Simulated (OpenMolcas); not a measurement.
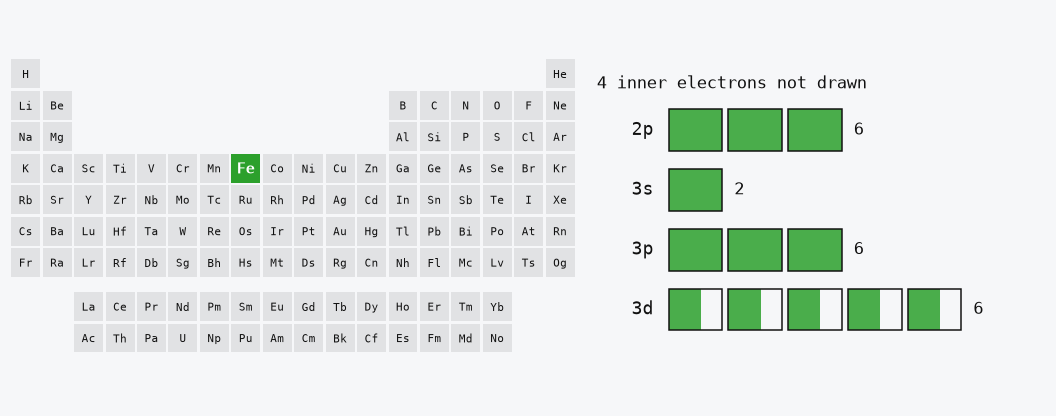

Fig. 1: Left, the place of iron in the periodic table; right, the outer shells of the leading configuration of the lowest level: a box for each of the 2l + 1 orbitals, shaded by the share of the shell that is filled, with the electron count at the right.

## Multiconfigurational calculation: Fe²⁺ (part 1 of 2)

System: Fe²⁺, among 4 point charges of −1.5 e at 2.07 Å, tetrahedron (Td), whose field is part of the energies.
Method: state-averaged CASSCF, active space 6 electrons in the shell 3d, basis ANO-RCC-VDZP, DKH2 scalar Hamiltonian, spin-orbit coupling by RASSI with atomic mean-field integrals (OpenMolcas).

The program's output (extracts):
```
--- SEWARD ---
Basis set label: FE.ANO-RCC...5S4P2D1F.

      Electronic valence basis set:
      ------------------
      Associated Effective Charge  26.000000 au
      Associated Actual Charge     26.000000 au
      Nuclear Model: Point charge

      Shell  nPrim  nBasis  Cartesian Spherical Contaminant
         s      21       5        X
         p      15       4        X
         d      10       2                 X
         f       6       1                 X
                  Relativistic Douglas-Kroll-Hess integrals:
                    - DKH order of Hamiltonian: 2
                    - DKH order of Properties : 0
                  Atomic mean-field integrals
--- RASSCF ---
Wave function specifications:
      -----------------------------

      Number of closed shell electrons          18
      Number of electrons in active shells       6
      Max number of holes in RAS1 space          0
      Max nr of electrons in RAS3 space          0
      Number of inactive orbitals                9
      Number of active orbitals                  5
      Number of secondary orbitals              20
      Spin quantum number                      2.0
      State symmetry                             1
Orbital specifications:
      -----------------------

      Symmetry species                           1
                                                 a
      Frozen orbitals                            0
      Inactive orbitals                          9
      Active orbitals                            5
      RAS1 orbitals                              0
      RAS2 orbitals                              5
      RAS3 orbitals                              0
      Secondary orbitals                        20
      Deleted orbitals                           0
      Number of basis functions                 34
      Number of CSFs                             5
      Number of root(s) required                 5
      Iter CI   SX   CI       RASSCF       Energy    max ROT     max BLB   max BLB  Level Ln srch  Step   QN
          iter iter root      energy       change     param      element    value   shift minimum  type update
 Nr of preliminary CI iterations:   1
      Total energies have been shifted. Add                -1000.00 au
        1   1    7    0  -273.54396649    0.00E+00  -8.37E-02   13  26 1  1.60E-01*  0.10   0.00    SX    NO
        2   1    7    0  -273.57244917   -2.85E-02* -4.72E-02    9  22 1  1.64E-01*  0.30   0.00    SX    NO
        3   1    7    0  -273.58385901   -1.14E-02* -3.23E-02    7  20 1 -9.33E-02*  0.16   0.00    SX    NO
        4   1    7    0  -273.58726747   -3.41E-03*  2.29E-02    8  21 1  6.78E-02*  0.26   0.00    SX    NO
        5   1    7    0  -273.58933685   -2.07E-03*  8.85E-03    7  20 1 -4.71E-02*  0.19   0.60    LS   YES
        6   1    6    0  -273.59109900   -1.76E-03* -7.18E-04    9  22 1 -2.54E-03*  0.21   1.04    QN   YES
        7   1    5    0  -273.59110566   -6.66E-06* -3.55E-04   13  21 1 -3.20E-04*  0.22   1.20    QN   YES
        8   1    5    0  -273.59110613   -4.68E-07*  6.12E-05    9  22 1  7.83E-05   0.22   1.15    QN   YES
        9   1    4    0  -273.59110614   -1.62E-08* -4.12E-06    7  20 1  1.64E-05   0.22   1.07    QN   YES
       10   1    3    0  -273.59110614   -2.24E-10  -1.15E-06   12  25 1  1.69E-06   0.22   1.12    QN   YES
      Convergence after 10 iterations
       11   1    3    0  -273.59110614   -8.19E-12  -1.15E-06   14  27 1  5.00E-07   0.22   1.12    QN   YES
      Natural orbitals and occupation numbers for root  1
      sym 1:   1.000000   1.000000   1.000000   1.000000   2.000000
      Natural orbitals and occupation numbers for root  2
      sym 1:   1.000000   1.000000   2.000000   1.000000   1.000000
      Natural orbitals and occupation numbers for root  3
      sym 1:   1.000000   2.000000   1.000000   1.000000   1.000000
::    RASSCF root number  1 Total energy:  -1273.59497326
::    RASSCF root number  2 Total energy:  -1273.59497326
::    RASSCF root number  3 Total energy:  -1273.58852806
::    RASSCF root number  4 Total energy:  -1273.58852806
::    RASSCF root number  5 Total energy:  -1273.58852806
--- RASSCF ---
Wave function specifications:
      -----------------------------

      Number of closed shell electrons          18
      Number of electrons in active shells       6
      Max number of holes in RAS1 space          0
      Max nr of electrons in RAS3 space          0
      Number of inactive orbitals                9
      Number of active orbitals                  5
      Number of secondary orbitals              20
      Spin quantum number                      1.0
      State symmetry                             1
Orbital specifications:
      -----------------------

      Symmetry species                           1
                                                 a
      Frozen orbitals                            0
      Inactive orbitals                          9
      Active orbitals                            5
      RAS1 orbitals                              0
      RAS2 orbitals                              5
      RAS3 orbitals                              0
      Secondary orbitals                        20
      Deleted orbitals                           0
      Number of basis functions                 34
      Number of CSFs                            45
      Number of root(s) required                45
      Iter CI   SX   CI       RASSCF       Energy    max ROT     max BLB   max BLB  Level Ln srch  Step   QN
          iter iter root      energy       change     param      element    value   shift minimum  type update
 Nr of preliminary CI iterations:   1
      Total energies have been shifted. Add                -1000.00 au
        1   1    6    0  -273.43659230    0.00E+00   1.10E-02   13  26 1 -1.96E-02*  0.22   0.00    SX    NO
        2   1    6    0  -273.43718651   -5.94E-04*  5.16E-03    9  22 1 -2.07E-02*  0.19   0.00    SX    NO
        3   1    6    0  -273.43731604   -1.30E-04* -4.43E-03    9  22 1  1.08E-02*  0.21   0.00    SX    NO
        4   1    6    0  -273.43737943   -6.34E-05*  3.09E-03    9  22 1 -8.85E-03*  0.19   0.00    SX    NO
        5   1    6    0  -273.43741169   -3.23E-05*  1.30E-03    9  22 1  6.29E-03*  0.20   0.58    LS   YES
        6   1    5    0  -273.43744987   -3.82E-05*  5.38E-05    9  22 1 -9.19E-05   0.20   1.01    QN   YES
        7   1    4    0  -273.43744990   -2.82E-08*  2.51E-05    9  22 1 -2.97E-05   0.20   1.35    QN   YES
        8   1    3    0  -273.43744990   -2.48E-09   2.11E-06    9  22 1  2.11E-06   0.20   1.03    QN   YES
      Convergence after  8 iterations
        9   1    3    0  -273.43744990   -2.86E-11   2.11E-06    9  22 1  9.48E-07   0.20   1.03    QN   YES
      Natural orbitals and occupation numbers for root  1
      sym 1:   1.012300   1.012649   1.599130   0.660655   1.715265
      Natural orbitals and occupation numbers for root  2
      sym 1:   1.012566   0.660740   1.600188   1.012249   1.714258
      Natural orbitals and occupation numbers for root  3
      sym 1:   0.659971   1.012992   1.722758   1.013034   1.591245
::    RASSCF root number  1 Total energy:  -1273.49529902
::    RASSCF root number  2 Total energy:  -1273.49529902
::    RASSCF root number  3 Total energy:  -1273.49529902
::    RASSCF root number  4 Total energy:  -1273.49352585
::    RASSCF root number  5 Total energy:  -1273.49352585
::    RASSCF root number  6 Total energy:  -1273.49008976
::    RASSCF root number  7 Total energy:  -1273.49008976
::    RASSCF root number  8 Total energy:  -1273.49008976
::    RASSCF root number  9 Total energy:  -1273.48887152
::    RASSCF root number 10 Total energy:  -1273.48887152
::    RASSCF root number 11 Total energy:  -1273.48887152
::    RASSCF root number 12 Total energy:  -1273.48109675
::    RASSCF root number 13 Total energy:  -1273.48109675
::    RASSCF root number 14 Total energy:  -1273.48109675
::    RASSCF root number 15 Total energy:  -1273.47798931
::    RASSCF root number 16 Total energy:  -1273.47628036
::    RASSCF root number 17 Total energy:  -1273.47628036
::    RASSCF root number 18 Total energy:  -1273.47628036
::    RASSCF root number 19 Total energy:  -1273.47239101
::    RASSCF root number 20 Total energy:  -1273.47239101
::    RASSCF root number 21 Total energy:  -1273.47239101
::    RASSCF root number 22 Total energy:  -1273.46767936
::    RASSCF root number 23 Total energy:  -1273.46540318
::    RASSCF root number 24 Total energy:  -1273.46540318
::    RASSCF root number 25 Total energy:  -1273.46540318
::    RASSCF root number 26 Total energy:  -1273.46516522
::    RASSCF root number 27 Total energy:  -1273.46516522
::    RASSCF root number 28 Total energy:  -1273.46131578
::    RASSCF root number 29 Total energy:  -1273.46131578
::    RASSCF root number 30 Total energy:  -1273.46131578
--- RASSCF ---
Wave function specifications:
      -----------------------------

      Number of closed shell electrons          18
      Number of electrons in active shells       6
      Max number of holes in RAS1 space          0
      Max nr of electrons in RAS3 space          0
      Number of inactive orbitals                9
      Number of active orbitals                  5
      Number of secondary orbitals              20
      Spin quantum number                      0.0
      State symmetry                             1
Orbital specifications:
      -----------------------

      Symmetry species                           1
                                                 a
      Frozen orbitals                            0
      Inactive orbitals                          9
      Active orbitals                            5
      RAS1 orbitals                              0
      RAS2 orbitals                              5
      RAS3 orbitals                              0
      Secondary orbitals                        20
      Deleted orbitals                           0
      Number of basis functions                 34
      Number of CSFs                            50
      Number of root(s) required                50
      Iter CI   SX   CI       RASSCF       Energy    max ROT     max BLB   max BLB  Level Ln srch  Step   QN
          iter iter root      energy       change     param      element    value   shift minimum  type update
 Nr of preliminary CI iterations:   1
      Total energies have been shifted. Add                -1000.00 au
        1   1    5    0  -273.36104882    0.00E+00   4.76E-03   14  27 1 -8.33E-03*  0.20   0.00    SX    NO
        2   1    6    0  -273.36119209   -1.43E-04* -2.43E-03    7  20 1 -1.11E-02*  0.19   0.00    SX    NO
        3   1    6    0  -273.36122474   -3.26E-05* -2.03E-03    7  20 1  5.99E-03*  0.20   0.00    SX    NO
        4   1    6    0  -273.36124108   -1.63E-05*  1.47E-03    7  20 1 -4.94E-03*  0.19   0.00    SX    NO
        5   1    6    0  -273.36124985   -8.77E-06*  6.27E-04    7  20 1  3.58E-03*  0.19   0.57    LS   YES
        6   1    4    0  -273.36126092   -1.11E-05*  2.26E-05    7  20 1 -5.15E-05   0.19   1.00    QN   YES
        7   1    4    0  -273.36126092   -6.48E-09   1.13E-05    7  20 1 -1.44E-05   0.19   1.39    QN   YES
      Convergence after  7 iterations
        8   1    4    0  -273.36126092   -6.48E-10   1.13E-05    7  20 1  1.50E-06   0.19   1.39    QN   YES
      Natural orbitals and occupation numbers for root  1
      sym 1:   1.107682   0.879659   1.724120   0.713259   1.575279
      Natural orbitals and occupation numbers for root  2
      sym 1:   1.087141   0.920741   1.575279   0.692719   1.724120
      Natural orbitals and occupation numbers for root  3
      sym 1:   1.063098   0.674889   1.914567   0.937986   1.409459
::    RASSCF root number  1 Total energy:  -1273.44574111
::    RASSCF root number  2 Total energy:  -1273.44574111
::    RASSCF root number  3 Total energy:  -1273.44527857
::    RASSCF root number  4 Total energy:  -1273.44527857
::    RASSCF root number  5 Total energy:  -1273.44527857
::    RASSCF root number  6 Total energy:  -1273.44337498
::    RASSCF root number  7 Total energy:  -1273.44010683
::    RASSCF root number  8 Total energy:  -1273.44010683
::    RASSCF root number  9 Total energy:  -1273.44010683
::    RASSCF root number 10 Total energy:  -1273.43992909
::    RASSCF root number 11 Total energy:  -1273.43984968
::    RASSCF root number 12 Total energy:  -1273.43984968
::    RASSCF root number 13 Total energy:  -1273.43984968
::    RASSCF root number 14 Total energy:  -1273.43621841
::    RASSCF root number 15 Total energy:  -1273.43621841
::    RASSCF root number 16 Total energy:  -1273.43621841
::    RASSCF root number 17 Total energy:  -1273.43212140
::    RASSCF root number 18 Total energy:  -1273.43212140
::    RASSCF root number 19 Total energy:  -1273.42899936
::    RASSCF root number 20 Total energy:  -1273.42899936
::    RASSCF root number 21 Total energy:  -1273.42899936
::    RASSCF root number 22 Total energy:  -1273.42661945
::    RASSCF root number 23 Total energy:  -1273.40594868
::    RASSCF root number 24 Total energy:  -1273.39746178
::    RASSCF root number 25 Total energy:  -1273.39746178
::    RASSCF root number 26 Total energy:  -1273.39122502
::    RASSCF root number 27 Total energy:  -1273.39122502
::    RASSCF root number 28 Total energy:  -1273.39122502
::    RASSCF root number 29 Total energy:  -1273.36275743
::    RASSCF root number 30 Total energy:  -1273.36275743
```

(Continued in part 2.) Outcome of the run: converged.

The OpenMolcas run behind this took 29 s on one thread of AMD EPYC 7R13 (Zen 3). The command was `OMP_NUM_THREADS=1 MOLCAS_MEM=1689 MOLCAS_PROJECT=a pymolcas a.inp > a.log`. The host was shared, so the time is rough.
